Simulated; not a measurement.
**The substitutional impurity Fe_Si in SiC (P6_3mc) at charge −1**

Wanted: the geometry of Fe_Si at charge −1 in SiC (P6_3mc), and the states that it brings. We take a cell of 108 host atoms with 1 Si taken out and 1 Fe put in.

Program: an electronic-structure code. Level of theory: plane-wave PAW DFT, r2SCAN; relaxation and single points of a defect supercell at fixed charge in a uniform background. Results are calculated unless marked as measured.

### Step 1. Set-up

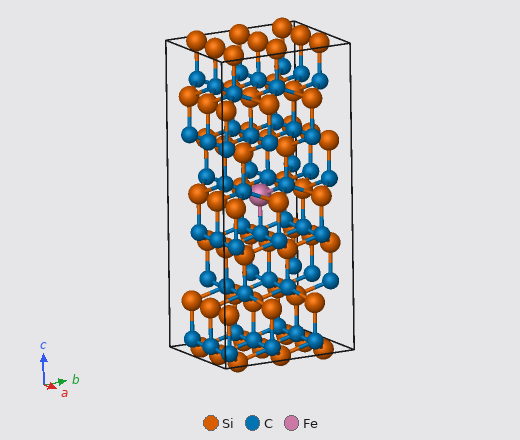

Start, viewed from a free direction; silicon orange, carbon blue, iron pink. Some periodic images of atoms are drawn too.

The cell holds 108 atoms: 53 Si, 54 C and 1 Fe. Cell: a = 9.236 Å, b = 9.236 Å, c = 15.108 Å, α = 90.0°, β = 90.0°, γ = 120.0°. It derives from SiC (space group P6_3mc). Nearest the centre at fractional (0.667, 0.667, 0.500): Fe101 at 0.00 Å, C71 at 1.89 Å, C107 at 1.89 Å, C59 at 1.89 Å, C104 at 1.89 Å, Si77 at 3.08 Å, Si53 at 3.08 Å, Si5 at 3.08 Å. The cell carries charge −1.

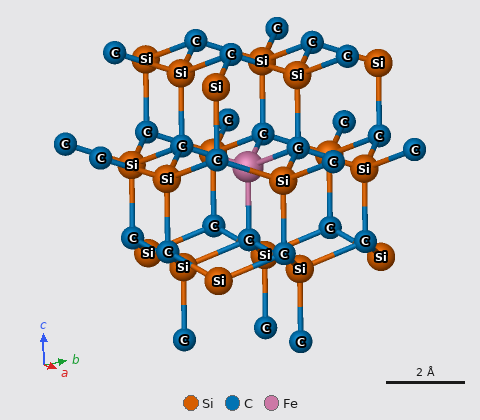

The atoms within 5 Å of the centre.

Known beforehand: the electronic dielectric constant, (7.09, 7.09, 7.35), and the static one, (10.43, 10.43, 10.95), computed on the host (DFPT, PBEsol, on the r2SCAN cell), and a cell off the functional's own equilibrium shifts the ionic part.

The cell's shortest repeat is 9.2 Å.

Spin is on, and the cell's moment is fixed at 1 μB.

### Step 2. Relaxation, r2SCAN

Each atom starts 0.05 Å or so off its site in a random direction: a symmetric start keeps its symmetry, and would miss off-centre moves and Jahn–Teller distortions. Forces are taken at one point at (¼, ¼, ¼). The cell holds 1 electron more than the neutral one, with a uniform background that keeps it neutral on the whole. The electron count is odd, so at least one spin is unpaired; this run locks the moment at 1 μB.

File qm1_M1.relax/input.yaml:

```yaml
crystal:
  lattice:
    - [3.07866498, 0.0, 0.0]
    - [-1.53933249, 2.66620208, 0.0]
    - [0.0, 0.0, 15.1078644]
  atoms:
    - { symbol: Si, position: [0.33333333, 0.66666667, 0.8329854] }
    - { symbol: Si, position: [0.66666667, 0.33333333, 0.3329854] }
    - { symbol: Si, position: [0.66666667, 0.33333333, 0.66650102] }
    - { symbol: Si, position: [0.33333333, 0.66666667, 0.16650102] }
    - { symbol: Si, position: [0.0, 0.0, 0.49972248] }
    - { symbol: Si, position: [0.0, 0.0, 0.99972248] }
    - { symbol: C, position: [0.0, 0.0, 0.87436694] }
    - { symbol: C, position: [0.0, 0.0, 0.37436694] }
    - { symbol: C, position: [0.33333333, 0.66666667, 0.70799668] }
    - { symbol: C, position: [0.66666667, 0.33333333, 0.20799668] }
    - { symbol: C, position: [0.66666667, 0.33333333, 0.54152848] }
    - { symbol: C, position: [0.33333333, 0.66666667, 0.04152848] }
  supercell: [3, 3, 1]
  defects: [{ substitution: { at: 100, symbol: Fe } }]
total_charge: -1
basis:
  ecutwfc: 500
  xc_grid: 2
hamiltonian:
  xc: r2scan
  pseudopotentials: { kind: paw, paw: { folder: soft_1 } }
kpoints:
  mp_grid: { grid: [1, 1, 1], shift: [0.25, 0.25, 0.25] }
magnetization:
  spin_polarized: true
  initial_magnetization: 1
  spin_locking: { lock_magnetization: hard }
scf:
  occupations: { method: fixed }
  max_iter: 80
output:
  forces: true
  charged_corrections:
    epsilon: [7.09, 7.09, 7.35]
    static_epsilon: [10.43, 10.43, 10.95]
relax:
  f_tol: 0.02
  max_steps: 80
  random_displacement: { amplitude: 0.05, seed: 9432 }
checkpoint:
  write: "../qm1_M1.relax.run"
  compress: false
  write_wavefunctions: true
  write_every: 100000
```

The run is started by

```bash
$ dft run input.yaml --threads 4 --pin off --max-ram 15073MiB --backend cpu --events-out ev --progress --plain --runs-dir out
```

Numbers of over 12 decimals in the logs are rounded to 6 here.

Output:

```text
[... repeated set-up lines and file paths are left out, and long positions are rounded to six places ...]
Warning: This run holds its total moment fixed (magnetization.spin_locking.lock_magnetization: hard) and mixes its density by anderson or broyden (scf.mixing.algorithm, typed or taken by auto). [...]
Engine: dft, aarch64-unknown-linux-gnu
Pseudopotentials: kind: paw
Pseudopotential: Si, paw, valence charge 4, recommended cutoff 500 eV (meta_gga), soft_1/Si.paw
Pseudopotential: C, paw, valence charge 4, recommended cutoff 500 eV (meta_gga), soft_1/C.paw
Pseudopotential: Fe, paw, valence charge 16, recommended cutoff 500 eV (meta_gga), soft_1/Fe.paw
Functional definition: r2SCAN
  parameter k0 = 0.174
  parameter k1 = 0.065
  parameter a1 = 4.9479
  exchange = r2scan_x(k0 = k0, k1 = k1, a1 = a1)
  correlation = r2scan_c
Crystal: 108 atoms, lattice volume = 1116.095 Å³
Basis set: ecut = 500 eV, 28399 PW (Γ), exchange–correlation on 144×144×240 points (8 copies of the dense FFT grid, shifted against one another)
Bands: 331, of which v1, the nominal top of the filled ones, is band 223 counted from 1 (222 counted from 0)
Symmetry: 1 space group operations
k-points: 1
Non-local potential: Si, projectors of the file, l = 0: 2, l = 1: 2, l = 2: 1
Non-local potential: C, projectors of the file, l = 0: 2, l = 1: 2, l = 2: 1
Non-local potential: Fe, projectors of the file, l = 0: 3, l = 1: 2, l = 2: 3, l = 3: 1
PAW form: soft (Blöchl's): semilocal exchange-correlation on the pseudo side does not see the compensation charge
PAW frozen core: Si, regenerated for the run's functional (the file was generated under x = pbe(κ = 0.804, μ = 0.219515), c = pbe(β = 0.066725))
PAW frozen core: C, regenerated for the run's functional (the file was generated under x = pbe(κ = 0.804, μ = 0.219515), c = pbe(β = 0.066725))
PAW frozen core: Fe, regenerated for the run's functional (the file was generated under x = pbe(κ = 0.804, μ = 0.219515), c = pbe(β = 0.066725))
PAW one-centre angular grid: Si, 302 points (default); XC on 160 Gauss nodes
PAW one-centre angular grid: C, 302 points (default); XC on 219 of its mesh's 2255 points in the sphere
PAW one-centre angular grid: Fe, 590 points (default); XC on 160 Gauss nodes
Initial density: superposition of atomic densities (chi_scale 0.1, normalization cell, long waves kept (reshape's long-wave potential 0.33 eV rms))
Starting moments: Σ|m| = 1 μB on 108 of 108 sites
Initial wavefunctions: pseudopotential atomic-orbital guess
Functional: x = r2scan, c = r2scan; τ floored in thin density (d = 2e-4 eV/Å³)
SCF iter   1: F=—  HF=-52038.157602 eV  |F-HF|=—  |Δ(HF+E_count)|=         —  Δρ=7.49e-2 (↑7.49e-2 ↓7.21e-2)  dr2=3.13e2  dr2_τ=7.32e0  dr2_m=3.49e-1  M=1.000 μB ∫|m|=1.022 μB  β_m=1.20  ethr=3.10e-3  ⟨swp⟩=4.0  Hψ=2234  notcnv=0  defer=212
preconditioner: auto → Resta (q_TF=auto, 2.341 Å⁻¹)  ε∞=3.9  [insulator: Δε(μ)=0.145 eV  Ē_g=13.582 eV  n_scr=244 (ndim 8)  ℏωp=23.2 eV  f_vac=0.000  ε∞_Penn≈3.9]
spin=Collinear: Resta preconditioning applied to the charge; magnetization (m = ρ↑ − ρ↓) channel mixes plain (no charge-response kernel on spin).
SCF iter   2: F=—  HF=-51981.474141 eV  |F-HF|=—  |Δ(HF+E_count)|=    5.67e1  Δρ=4.75e-2 (↑4.75e-2 ↓4.66e-2)  dr2=1.10e2  dr2_τ=4.31e-1  dr2_m=6.42e-2  M=1.000 μB ∫|m|=1.069 μB  β_m=1.20  ethr=3.10e-3  ⟨swp⟩=4.0  Hψ=1165  notcnv=0  defer=208  κ⁻¹=1.0e0(r=1)
SCF iter   3: F=—  HF=-51968.461161 eV  |F-HF|=—  |Δ(HF+E_count)|=    1.30e1  Δρ=3.62e-2 (↑3.62e-2 ↓3.34e-2)  dr2=6.30e1  dr2_τ=2.37e-1  dr2_m=6.79e-2  M=1.000 μB ∫|m|=1.123 μB  β_m=1.20  ethr=3.10e-3  ⟨swp⟩=5.0  Hψ=1157  notcnv=0  defer=210  κ⁻¹=4.2e-1(r=2)
SCF iter   4: F=—  HF=-51962.968470 eV  |F-HF|=—  |Δ(HF+E_count)|=    5.49e0  Δρ=1.40e-2 (↑1.35e-2 ↓1.40e-2)  dr2=5.15e0  dr2_τ=2.82e-2  dr2_m=1.52e-2  M=1.000 μB ∫|m|=1.196 μB  β_m=1.20  ethr=3.10e-3  ⟨swp⟩=3.0  Hψ=1148  notcnv=0  defer=211  κ⁻¹=1.7e-2(r=3)
SCF iter   5: F=—  HF=-51963.551615 eV  |F-HF|=—  |Δ(HF+E_count)|=   5.83e-1  Δρ=8.78e-3 (↑8.78e-3 ↓8.69e-3)  dr2=1.97e0  dr2_τ=1.08e-2  dr2_m=2.75e-3  M=1.000 μB ∫|m|=1.252 μB  β_m=1.20  ethr=1.16e-3  ⟨swp⟩=2.0  Hψ=691  notcnv=0  defer=209  κ⁻¹=1.8e-3(r=4)
SCF iter   6: F=—  HF=-51963.907850 eV  |F-HF|=—  |Δ(HF+E_count)|=   3.56e-1  Δρ=2.38e-3 (↑2.38e-3 ↓1.25e-3)  dr2=9.30e-2  dr2_τ=9.52e-4  dr2_m=1.43e-2  M=1.000 μB ∫|m|=1.360 μB  β_m=1.20  ethr=4.43e-4  ⟨swp⟩=3.0  Hψ=1129  notcnv=0  defer=211  κ⁻¹=1.1e-4(r=5)
SCF iter   7: F=—  HF=-51963.946633 eV  |F-HF|=—  |Δ(HF+E_count)|=   3.88e-2  Δρ=9.11e-4 (↑8.48e-4 ↓9.11e-4)  dr2=1.75e-2  dr2_τ=2.03e-4  dr2_m=1.39e-3  M=1.000 μB ∫|m|=1.381 μB  β_m=1.20  ethr=2.09e-5  ⟨swp⟩=3.0  Hψ=914  notcnv=0  defer=213  κ⁻¹=8.2e-5(r=6)
SCF iter   8: F=—  HF=-51963.957035 eV  |F-HF|=—  |Δ(HF+E_count)|=   1.04e-2  Δρ=6.62e-4 (↑6.62e-4 ↓6.09e-4)  dr2=8.64e-3  dr2_τ=9.44e-5  dr2_m=3.84e-4  M=1.000 μB ∫|m|=1.408 μB  β_m=1.20  ethr=3.93e-6  ⟨swp⟩=2.0  Hψ=910  notcnv=0  defer=213  κ⁻¹=8.5e-6(r=7)
SCF iter   9: F=—  HF=-51963.973003 eV  |F-HF|=—  |Δ(HF+E_count)|=   1.60e-2  Δρ=3.33e-4 (↑3.33e-4 ↓3.27e-4)  dr2=1.46e-3  dr2_τ=2.25e-5  dr2_m=1.78e-4  M=1.000 μB ∫|m|=1.464 μB  β_m=1.20  ethr=1.94e-6  ⟨swp⟩=3.0  Hψ=1015  notcnv=0  defer=213  κ⁻¹=7.8e-7(r=8)
SCF iter  10: F=—  HF=-51963.981772 eV  |F-HF|=—  |Δ(HF+E_count)|=   8.77e-3  Δρ=2.63e-4 (↑2.63e-4 ↓2.51e-4)  dr2=6.27e-4  dr2_τ=1.26e-5  dr2_m=1.55e-4  M=1.000 μB ∫|m|=1.498 μB  β_m=1.20  ethr=3.28e-7  ⟨swp⟩=3.0  Hψ=1121  notcnv=0  defer=213  κ⁻¹=5.0e-7(r=8)
SCF iter  11: F=—  HF=-51963.986944 eV  |F-HF|=—  |Δ(HF+E_count)|=   5.17e-3  Δρ=2.04e-4 (↑2.04e-4 ↓1.87e-4)  dr2=3.89e-4  dr2_τ=6.71e-6  dr2_m=6.27e-5  M=1.000 μB ∫|m|=1.521 μB  β_m=1.20  ethr=1.41e-7  ⟨swp⟩=3.0  Hψ=914  notcnv=0  defer=213  κ⁻¹=3.1e-7(r=8)
SCF iter  12: F=—  HF=-51963.991557 eV  |F-HF|=—  |Δ(HF+E_count)|=   4.61e-3  Δρ=1.36e-4 (↑1.36e-4 ↓1.13e-4)  dr2=3.00e-4  dr2_τ=2.63e-6  dr2_m=2.12e-5  M=1.000 μB ∫|m|=1.548 μB  β_m=1.20  ethr=8.75e-8  ⟨swp⟩=3.5  Hψ=1273  notcnv=0  defer=213  κ⁻¹=4.8e-6(r=8)
SCF iter  13: F=—  HF=-51963.993141 eV  |F-HF|=—  |Δ(HF+E_count)|=   1.58e-3  Δρ=7.83e-5 (↑7.83e-5 ↓6.74e-5)  dr2=1.08e-4  dr2_τ=1.14e-6  dr2_m=8.83e-6  M=1.000 μB ∫|m|=1.563 μB  β_m=1.20  ethr=6.75e-8  ⟨swp⟩=4.0  Hψ=968  notcnv=0  defer=213  κ⁻¹=4.7e-6(r=8)
SCF iter  14: F=—  HF=-51963.993688 eV  |F-HF|=—  |Δ(HF+E_count)|=   5.47e-4  Δρ=6.07e-5 (↑6.07e-5 ↓4.56e-5)  dr2=4.32e-5  dr2_τ=6.17e-7  dr2_m=8.22e-6  M=1.000 μB ∫|m|=1.568 μB  β_m=1.20  ethr=2.43e-8  ⟨swp⟩=3.0  Hψ=913  notcnv=0  defer=213  κ⁻¹=5.8e-5(r=8)
[...]
SCF iter  11: F=—  HF=-51967.865024 eV  |F-HF|=—  |Δ(HF+E_count)|=   9.09e-6  Δρ=3.58e-6 (↑3.58e-6 ↓3.22e-6)  dr2=1.01e-7  dr2_τ=2.42e-9  dr2_m=3.99e-8  M=1.000 μB ∫|m|=1.719 μB  β_m=1.20  ethr=4.16e-11  ⟨swp⟩=4.0  Hψ=1355  notcnv=0  defer=205  κ⁻¹=4.7e-5(r=8)
SCF iter  12: F=—  HF=-51967.865029 eV  |F-HF|=—  |Δ(HF+E_count)|=   4.44e-6  Δρ=2.88e-6 (↑2.74e-6 ↓2.88e-6)  dr2=6.93e-8  dr2_τ=1.53e-9  dr2_m=1.99e-8  M=1.000 μB ∫|m|=1.719 μB  β_m=1.20  ethr=2.25e-11  ⟨swp⟩=6.0  Hψ=2265  notcnv=0  κ⁻¹=1.5e-4(r=8)
SCF iter  13: F=—  HF=-51967.865031 eV  |F-HF|=—  |Δ(HF+E_count)|=   2.86e-6  Δρ=2.18e-6 (↑1.99e-6 ↓2.18e-6)  dr2=3.50e-8  dr2_τ=8.38e-10  dr2_m=1.04e-8  M=1.000 μB ∫|m|=1.718 μB  β_m=1.20  ethr=1.56e-11  ⟨swp⟩=6.0  Hψ=2265  notcnv=0  κ⁻¹=4.3e-4(r=8)
SCF iter  14: F=—  HF=-51967.865033 eV  |F-HF|=—  |Δ(HF+E_count)|=   1.11e-6  Δρ=1.65e-6 (↑1.52e-6 ↓1.65e-6)  dr2=2.10e-8  dr2_τ=5.08e-10  dr2_m=7.23e-9  M=1.000 μB ∫|m|=1.718 μB  β_m=1.20  ethr=7.87e-12  ⟨swp⟩=5.0  Hψ=2022  notcnv=0  κ⁻¹=2.3e-3(r=8)
SCF iter  15: F=—  HF=-51967.865033 eV  |F-HF|=—  |Δ(HF+E_count)|=   8.68e-7  Δρ=1.17e-6 (↑1.10e-6 ↓1.17e-6)  dr2=1.15e-8  dr2_τ=2.78e-10  dr2_m=4.65e-9  M=1.000 μB ∫|m|=1.718 μB  β_m=1.20  ethr=4.73e-12  ⟨swp⟩=5.0  Hψ=2022  notcnv=0  κ⁻¹=3.1e-3(r=8)
SCF iter  16: F=-51967.865034 eV  HF=-51967.865034 eV  |F-HF|=1.11e-7  |Δ(HF+E_count)|=   6.27e-7  Δρ=8.66e-7 (↑8.02e-7 ↓8.66e-7)  dr2=7.43e-9  dr2_τ=1.66e-10  dr2_m=2.84e-9  M=1.000 μB ∫|m|=1.719 μB  ethr=2.58e-12  ⟨swp⟩=5.0  Hψ=2022  notcnv=0
SCF 6 converged in 16 iterations: F = -51967.865034 eV  dr2 = 7.43e-9
relax step   6: F+E_penalty+E_count = -51967.86503415 eV  Δ(F+E_penalty+E_count) = -3.841e-4 eV  max|allowed force component| = 1.669e-2 eV/Å  Δτ_max = 0.0040 Å  (16 SCF iters, accepted)
NSCF: frozen V_eff on 1 k-points
the band table was solved once a step of the walk had ended and its energy, with any forces and stress, was formed, with the checks that follow a solve (3488 applications of the Hamiltonian). They found nothing against the state; [...]
iter 1 solved again at ethr=1.69e-12 eV; its pass at ethr=3.10e-3 eV (dr2=7.51e-9 eV) is discarded
SCF iter   1: F=—  HF=-51967.865034 eV  |F-HF|=—  |Δ(HF+E_count)|=         —  Δρ=8.66e-7 (↑8.02e-7 ↓8.66e-7)  dr2=7.41e-9  dr2_τ=1.66e-10  dr2_m=2.84e-9  M=1.000 μB ∫|m|=1.719 μB  β_m=1.20  ethr=1.69e-12  ⟨swp⟩=2.0  Hψ=2237  notcnv=0
SCF iter   2: F=-51967.865034 eV  HF=-51967.865034 eV  |F-HF|=1.05e-7  |Δ(HF+E_count)|=   5.01e-8  Δρ=8.17e-7 (↑7.74e-7 ↓8.17e-7)  dr2=4.69e-9  dr2_τ=1.40e-10  dr2_m=2.62e-9  M=1.000 μB ∫|m|=1.719 μB  ethr=1.67e-12  ⟨swp⟩=4.0  Hψ=1562  notcnv=0
SCF 7 converged in 2 iterations: F = -51967.865034 eV  dr2 = 4.69e-9
NSCF: frozen V_eff on 1 k-points
the band table was solved once a step of the walk had ended and its energy, with any forces and stress, was formed, with the checks that follow a solve (2135 applications of the Hamiltonian). They found nothing against the state; [...]
SCF converged after 2 iterations
Stability not checked: this state was not tested for a lower state beside it, because the mixer in use, unlike msr1, does not test its closes by its own steps (another_mixer; see scf.mixing.algorithm and scf.lower_state_search)
Magnetization: 1.0000 μB (223.0000 up, 222.0000 down)
Absolute magnetization: 1.9147 μB (∫|ρ↑−ρ↓|, with the PAW one-centre terms)
Spin contamination: 0.5774 ħ² per cell (⟨S²⟩ above its minimum at these occupations)
Per-site moments (μB) at R_I (Å): [(1.0656664096502297e-5, 0.776170), (0.000252981, 0.775294), (-7.231837480226261e-5, 0.775525), [... 105 left out ...]
Free energy (F): -51967.865034 eV
Harris-Foulkes:  -51967.865034 eV  (|F-HF|=1.05e-7)
Internal energy: -51967.865034 eV  (E = F + TS)
E sigma→0 (E₀):  -51967.865034 eV
Fermi energy:    10.778488 (↑ 10.778488, ↓ 10.460691) eV
--- Per-component energies (eV) ---
  E_band       = 1026.239321
  E_kinetic    = 7513.985159
  E_local      = -9335.325606  (includes V_loc(G=0)·N_el)
  E_nonlocal   = 2656.171580
  E_hartree    = 3608.803900
  E_xc         = -5540.392403
  E_vxc        = -6481.349170  (∫ρ·V_xc dr)
  E_paw        = -34350.943083  (= ΣΔE_a)
  E_vpaw       = -850.706710  (= ΣTr[D̂ρ^β])
  E_aug_tail   = -0.000409  (compensation charges beyond the density's cutoff)
  E_vtau       = 305.856432  (kinetic-family band-sum trace: ∫τ·v_τ [+ j·A + Jᵃ·Aᵃ] dr)
  E_ewald      = -16514.485954
  E_core_change = -5.678218  (= ΣΔE_core)
  E_smearing   = -0.000000  (= −TS)
  E_closure    = -0.000000  (closes the sum)
  E_deformation_potential = -18.146431  (in the stress; not in F)
  Σ components = -51967.865034   (vs F -51967.865034, Δ=0.00e0)
--- Forces (eV/Å), atoms counted from 1 ---
  atom   1  Si    -0.00205767     0.00059672    -0.00043404
  atom   2  Si     0.00098743     0.00222682    -0.00247539
  [... 2 atoms left out ...]
  atom   5  Si     0.00049530     0.00311721    -0.00195411
  [... 47 atoms left out ...]
  atom  53  Si     0.00615750     0.00318692     0.00430710
  [... 5 atoms left out ...]
  atom  59  C     -0.00137728    -0.01666544     0.00461639
  [... 5 atoms left out ...]
  atom  65  Si     0.00355427    -0.00079173     0.00068455
  [... 5 atoms left out ...]
  atom  71  C     -0.00814684     0.00945804     0.00316531
  [... 5 atoms left out ...]
  atom  77  Si     0.00018531    -0.00710426     0.00069439
  [... 11 atoms left out ...]
  atom  89  Si    -0.00625612     0.00343563     0.00055307
  [... 11 atoms left out ...]
  atom 101  Fe     0.00867817     0.00361497     0.00564154
  [... 2 atoms left out ...]
  atom 104  C      0.00791712     0.00729579    -0.00397128
  [... 2 atoms left out ...]
  atom 107  C     -0.00990283    -0.00337398    -0.01234939
  [... 1 atom left out ...]
  max |Σ_I F_I| component: 6.66e-2 eV/Å
--- Charged-cell corrections in eV (Makov–Payne, q = -1.000 e, ε = [10.430, 10.430, 10.950]) ---
  F (periodic)     = -51967.865034  (uncorrected; the corrections below are reported, never added to it)
  E_corr1          = +0.166523  (monopole, q²α_M/2ε̄L, of the cell on which ε is isotropic)
  F Makov-Payne    = -51967.698511  (F + E_corr1; no measured alignment; for a localised charge, not one spread in a band: unchecked)
  no potential alignment in this run, which stands beside a crystal: run the host's input off dft write-host-input, and read the two finished runs by dft place-levels (neither reads a slab, a wire or a sheet, whose cell leaves a vacuum)
--- Band table (eV) ---
  k-point 0 ↑: bands = ["-79.5817", "-44.5726", "-44.4018", "-44.0872", [... 323 left out ...] "18.1365", "18.1573", "18.1892", "18.2205"]
  k-point 0 ↓: bands = ["-78.5108", "-43.4216", "-43.2862", "-43.2196", [... 323 left out ...] "18.1454", "18.1618", "18.1975", "18.2252"]
--- Relaxed structure (6 steps of the walk, 6 accepted, 0 SCFs on fresh bases) ---
  F+E_penalty+E_count = -51967.86503415 eV   max|allowed force component| = 1.669e-2 eV/Å
  atoms:
    - { symbol: Si, position: [0.111782, 0.221946, 0.832261] }
    - { symbol: Si, position: [0.221394, 0.111587, 0.332939] }
    [... 2 atoms left out ...]
    - { symbol: Si, position: [0.000195, -0.000135, 0.500058] }
    [... 47 atoms left out ...]
    - { symbol: Si, position: [0.333750, 0.333771, 0.499706] }
    [... 5 atoms left out ...]
    - { symbol: C, position: [0.548637, 0.436880, 0.542117] }
    [... 5 atoms left out ...]
    - { symbol: Si, position: [0.334555, 0.666941, 0.499525] }
    [... 5 atoms left out ...]
    - { symbol: C, position: [0.553674, 0.779337, 0.541873] }
    [... 5 atoms left out ...]
    - { symbol: Si, position: [0.666757, -0.000926, 0.499573] }
    [... 11 atoms left out ...]
    - { symbol: Si, position: [0.664954, 0.334648, 0.499502] }
    [... 11 atoms left out ...]
    - { symbol: Fe, position: [0.668667, 0.665801, 0.500169] }
    [... 2 atoms left out ...]
    - { symbol: C, position: [0.664776, 0.666906, 0.370588] }
    [... 2 atoms left out ...]
    - { symbol: C, position: [0.899098, 0.786216, 0.542952] }
    [... 1 atom left out ...]
```

Run time: 14 min. Hardware: 4 threads of Arm Neoverse V2, shared host; peak memory 5.4 GiB; 57 min of CPU time.

(Part 1 of 2 ends here.)

[Logs are printed without paths, hosts, clocks, repeated set-up lines and the standing remarks that a program may print on its own settings, such as how far it seeks lower states.]

[Hosts, paths, dates, database ids (printed as entryN), source tags and the programs' standing remarks are cut or masked in the printed files.]

[A defect's name tells the site on which it was built; relaxed atoms can leave that site.]

[For some hosts the program warned that the k-mesh of the response run may be too coarse for force constants and the static dielectric constant; such warnings are not shown here.]
